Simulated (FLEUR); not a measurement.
# Magnetic state of MnSb from several starts, part 3 of 3

Wanted: the moments of MnSb and the energy of each order that was tried.

FLEUR MaX-R8.1; PBEsol; all-electron FLAPW, Dirac cores, scalar-relativistic bands.

So far, largest spin moment in the muffin-tin sphere (μB): step 2 (order 1, typed as ferro ++) 3.47; step 3 (antiferromagnetic, start moments [3.5, -3.5, 0.0, 0.0] μB) 3.42.

**6. Spin–orbit coupling, moments along [001]**

Level of this step: PBEsol; all-electron FLAPW, Dirac cores, scalar-relativistic bands with spin-orbit coupling (FLEUR).

Spin–orbit coupling ties the spins to the lattice and lets orbital moments form.

A new self-consistent run of the start ferro ++, with the moments along z.

inp.xml

```
<?xml version="1.0" encoding="UTF-8" standalone="no"?>
<fleurInput fleurInputVersion="0.39">
   <comment>
      MnSb
   </comment>
   <calculationSetup>
      <cutoffs Kmax="3.6" Gmax="10.8" GmaxXC="10.8" numbands="140"/>
      <scfLoop itmax="90" minDistance="0.00002" maxIterBroyd="15" imix="Anderson" alpha="0.05" precondParam="0.0" spinf="2.0" sdNocoIR="T"/>
      <coreElectrons ctail="T" frcor="F" kcrel="1" coretail_lmax="0"/>
      <xcFunctional name="PBEs" relativisticCorrections="F"/>
      <magnetism jspins="2"/>
      <soc l_soc="T" theta="0.0" phi="0.0" spav="F"/>
      <expertModes spex="0" secvar="F"/>
      <geometryOptimization l_f="F" forcealpha="1.0" forcemix="BFGS" epsdisp="0.00001" epsforce="0.00001"/>
      <ldaU l_linMix="F" mixParam="0.05" spinf="1.0"/>
   </calculationSetup>
   <cell>
      <bzIntegration valenceElectrons="60.0" mode="hist" fermiSmearingEnergy="0.00183747">
         <kPointListSelection listName="default-1"/>
         <xi:include xmlns:xi="http://www.w3.org/2001/XInclude" href="kpts.xml"> </xi:include>
      </bzIntegration>
      <xi:include xmlns:xi="http://www.w3.org/2001/XInclude" href="sym.xml"> </xi:include>
      <bulkLattice scale="1.0">
         <bravaisMatrix>
            <row-1>    7.8234661558817935     0.0000000000000000     0.0000000000000000</row-1>
            <row-2>   -3.9117330779408968     6.7753204366510653     0.0000000000000000</row-2>
            <row-3>    0.0000000000000000     0.0000000000000000    10.9415142614339995</row-3>
         </bravaisMatrix>
      </bulkLattice>
   </cell>
   <atomSpecies>
      <species name="Manganese 3.500" element="Mn" atomicNumber="25">
         <mtSphere radius="2.57" gridPoints="849" logIncrement="0.014"/>
         <atomicCutoffs lmax="10" lnonsphr="8"/>
         <electronConfig flipSpins="F">
            <coreConfig>(1s1/2) (2s1/2) (2p1/2) (2p3/2)</coreConfig>
            <valenceConfig>(3s1/2) (3p1/2) (3p3/2) (4s1/2) (3d3/2) (3d5/2)</valenceConfig>
            <stateOccupation state="(3d3/2)" spinUp="1.25" spinDown="0.75"/>
            <stateOccupation state="(3d5/2)" spinUp="3.0" spinDown="0.0"/>
         </electronConfig>
         <energyParameters s="4" p="4" d="3" f="4"/>
         <lo type="SCLO" l="0" n="3" eDeriv="0"/>
         <lo type="SCLO" l="1" n="3" eDeriv="0"/>
      </species>
      <species name="Antimony (Sb)" element="Sb" atomicNumber="51">
         <mtSphere radius="2.57" gridPoints="849" logIncrement="0.015"/>
         <atomicCutoffs lmax="10" lnonsphr="8"/>
         <electronConfig flipSpins="F">
            <coreConfig>(1s1/2) (2s1/2) (2p1/2) (2p3/2) (3s1/2) (3p1/2) (3p3/2) (4s1/2) (3d3/2) (3d5/2) (4p1/2) (4p3/2)</coreConfig>
            <valenceConfig>(5s1/2) (4d3/2) (4d5/2) (5p1/2) (5p3/2)</valenceConfig>
            <stateOccupation state="(5p1/2)" spinUp="0.500000" spinDown="0.500000"/>
            <stateOccupation state="(5p3/2)" spinUp="1.000000" spinDown="1.000000"/>
         </electronConfig>
         <energyParameters s="5" p="5" d="5" f="4"/>
         <lo type="SCLO" l="2" n="4" eDeriv="0"/>
      </species>
   </atomSpecies>
   <atomGroups>
      <atomGroup species="Manganese 3.500">
         <relPos label="                   1">.0000000000 .0000000000 .0000000000</relPos>
         <relPos label="                   2">.0000000000 .0000000000 1.000/2.000</relPos>
         <force calculate="T" relaxXYZ="TTT"/>
      </atomGroup>
      <atomGroup species="Antimony (Sb)">
         <relPos label="                   3">1.000/3.000 -1.000/3.000 1.000/4.000</relPos>
         <relPos label="                   4">-1.000/3.000 1.000/3.000 -1.000/4.000</relPos>
         <force calculate="T" relaxXYZ="TTT"/>
      </atomGroup>
   </atomGroups>
   <output dos="F" band="F" slice="F">
      <bandDOS minEnergy="-.5*Htr" maxEnergy="0.5*Htr" sigma="0.015" storeEVData="T"/>
      <plotting iplot="0" polar="F">
         <plot TwoD="T" vec1="  1.0  0.0  0.0" vec2="  0.0  1.0  0.0" vec3="  0.0  0.0  1.0" zero="  0.0  0.0  0.0" file="plot"/>
      </plotting>
      <moessbauerParams electricFieldGradient="F" isomerShift="T" coreHyperfine="T" valenceHyperfine="T"/>
   </output>
</fleurInput>
```

crystal.txt

```
MnSb
&input film=F cartesian=F /
4.14000000002  0.00000000000  0.00000000000
-2.07000000001  3.58534517169  0.00000000000
0.00000000000  0.00000000000  5.79000000000
1.8897261246
1.0 1.0 1.0

4
25 0.00000000000  0.00000000000  0.00000000000 : 3.500
25 0.00000000000  0.00000000000  0.50000000000 : 3.500
51 0.33333333333  0.66666666667  0.25000000000
51 0.66666666667  0.33333333333  0.75000000000

&soc 0.0000000 0.0000000 /
&kpt div1=8 div2=8 div3=8 gamma=T /
```

The run is started by

```
> OMP_NUM_THREADS=1 inpgen -f crystal.txt > inpgen.log  # inp.xml is then edited as shown
> OMP_NUM_THREADS=1 mpirun -n 4 fleur_MPI > fleur.log
```

The program printed:

```text
[banner, memory and clock lines left out]
Welcome to FLEUR        (www.flapw.de)
      MaX-Release 8.1          (www.max-centre.eu)

 ========== k-point set info ==========
 Selected k-point list: default-1
 k-point list type: mesh
 8 x 8 x 8
 Number of k points: 60

 [... set-up left out ...]
 Iteration:     1   Distance:       8.51308021 me/bohr^3
 [... lines of the core solver left out ...]
 Iteration:     2   Distance:       6.06323078 me/bohr^3
 [... lines of the core solver left out ...]
 Iteration:     3   Distance:       4.26253820 me/bohr^3
 [... lines of the core solver left out ...]
[... rest left out ...]

--- out.xml (last complete iteration) ---
<iteration numberForCurrentRun="   20" overallNumber="   20">
         [... left out ...]
         <bandgap value="0.0000000000" units="eV"/>
         <sumValenceSingleParticleEnergies value="-40.3669383764" units="Htr"/>
         <FermiEnergy value="0.2802131821" units="Htr"/>
         [... left out ...]
         <magneticMomentsInMTSpheres units="muBohr">
            <globalMagMoment atomType="1" vec="0.00000   0.00000   3.47004"/>
            <globalMagMoment atomType="2" vec="0.00000   0.00000  -0.14099"/>
         </magneticMomentsInMTSpheres>
         <orbitalMomentsInMTSpheres units="muBohr">
            <globalMagMoment atomType="1" vec="0.00000   0.00000   0.03409"/>
            <globalMagMoment atomType="2" vec="0.00000   0.00000  -0.00322"/>
         </orbitalMomentsInMTSpheres>
         [... left out ...]
         <totalEnergy value="   -15276.7638910516" units="Htr">
            <sumOfEigenvalues value="    -9189.5198400871">
               <coreElectrons value="-9149.1529017108"/>
               <valenceElectrons value="-40.3669383764"/>
            </sumOfEigenvalues>
         [... left out ...]
            <freeEnergy value="-15276.7645493828"/>
            <extrapolationTo0K value="-15276.7642202172"/>
         </totalEnergy>
         <densityConvergence units="me/bohr^3">
            <chargeDensity spin="1" distance="0.0000094230"/>
            <chargeDensity spin="2" distance="0.0000083900"/>
            <overallChargeDensity distance="0.0000133316"/>
            <spinDensity distance="0.0000118593"/>
         </densityConvergence>
      </iteration>
```

It took 3.4 min on 4 MPI ranks of Intel Xeon Platinum 8488C (Sapphire Rapids), shared host; peak memory 0.65 GiB; 14 min of CPU time.

Spin moment in the muffin-tin sphere by atom:

```csv
atom,spin moment in the muffin-tin sphere (μB)
Mn1,3.47
Mn2,3.47
Sb3,-0.14
Sb4,-0.14
```

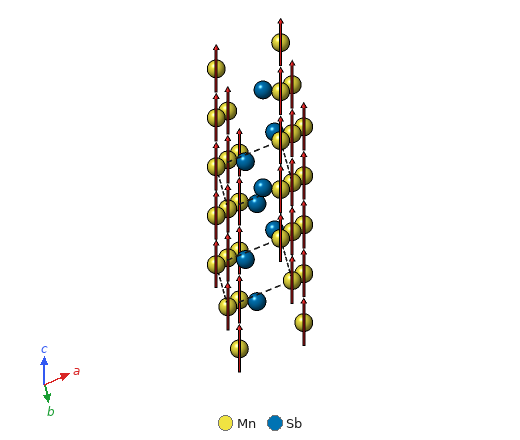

Spin moment in the muffin-tin sphere as arrows, the longest 3.47 μB. Up and down stand for the sign. Arrows give size and sign along the axis of quantisation, drawn up and down the page. 1×2×2 cells are drawn. Some periodic images of atoms are drawn too.

Read from the output:

- free energy: -415701.9407 eV
- program's band gap on this mesh (in a metal only a level spacing): 0 eV
- magnetization: 6.690 μB
- final state: ferromagnetic, with opposed induced moments
- orbital moment along the spin: 0.03409 μB

Orbital moment in the sphere, along the spin axis by atom:

```csv
atom,"orbital moment in the sphere, along the spin axis (μB)"
Mn1,0.0341
Mn2,0.0341
Sb3,-0.0032
Sb4,-0.0032
```

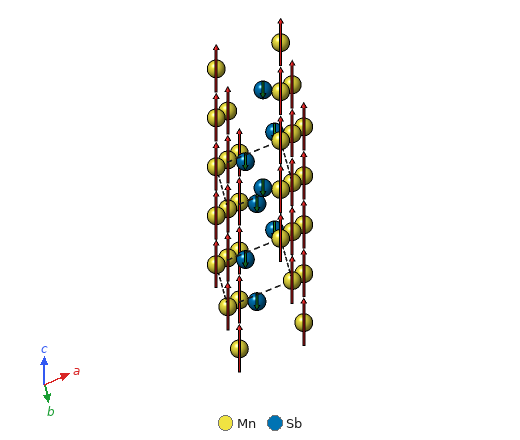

Orbital moment in the sphere, along the spin axis as arrows, the longest 0.0341 μB. Up and down stand for the sign. Arrows give size and sign along the axis of quantisation, drawn up and down the page. Each arrow also spans its atom, so small moments look longer than they are. The two directions have two colours. 1×2×2 cells are drawn. Some periodic images of atoms are drawn too.

Fields along z, the direction of positive moments; semicore shells count as valence. Hyperfine fields at the nuclei:

```csv
atom,core contact (T),valence contact (T),dipolar (T),orbital (T),sum (T),density at the nucleus (e/bohr³)
Mn1,-71.55,63.97,-2.749,1.217,-9.115,13181
Mn2,-71.55,63.97,-2.749,1.217,-9.115,13181
Sb3,0.08847,37.27,-0.4821,-0.3594,36.51,212453
Sb4,0.08847,37.27,-0.4821,-0.3594,36.51,212453
```

**7. Outcome**

```yaml
lowest_state_found: ferromagnetic (typed ferro ++)
largest_site_spin_moment: 3.47 μB
next_finished_state: antiferromagnetic, 112 meV a seeded atom higher
hyperfine_field_at_mn1_along_its_moment: -9.11 T
orbital_moment_on_the_atom_of_largest_spin_along_its_spin_spin_orbit_run: 0.0341 μB
```

The lowest state found is ferromagnetic, reached from the start ferro ++, with moments up to 3.47 μB. The next finished state costs 112 meV a seeded atom. 1 start gave no converged result and is missing from the ranking; a lower order may hide there. At Mn1 the core shells give -71.6 T and the valence and semicore s states 64.0 T along the moment, -2.19 T per μB together; orbital and dipolar parts add -1.5 T. Semilocal functionals tend to give too weak a core polarisation. On the atom of largest spin the orbital moment is almost quenched. This is the lowest of 2 finished starts, no proof of the ground state.

[Logs and program files are shortened in this print: banners, set-up blocks, solver, clock and traceback lines can be left out without a mark of their own.]

[Logs are printed without paths, hosts, clocks, repeated set-up lines and the standing remarks that a program may print on its own settings, such as how far it seeks lower states.]

[Hosts, paths, dates, database ids (printed as entryN), source tags and the programs' standing remarks are cut or masked in the printed files.]

[Where a cell is said to come from a database of computed structures, the database is the Materials Project.]
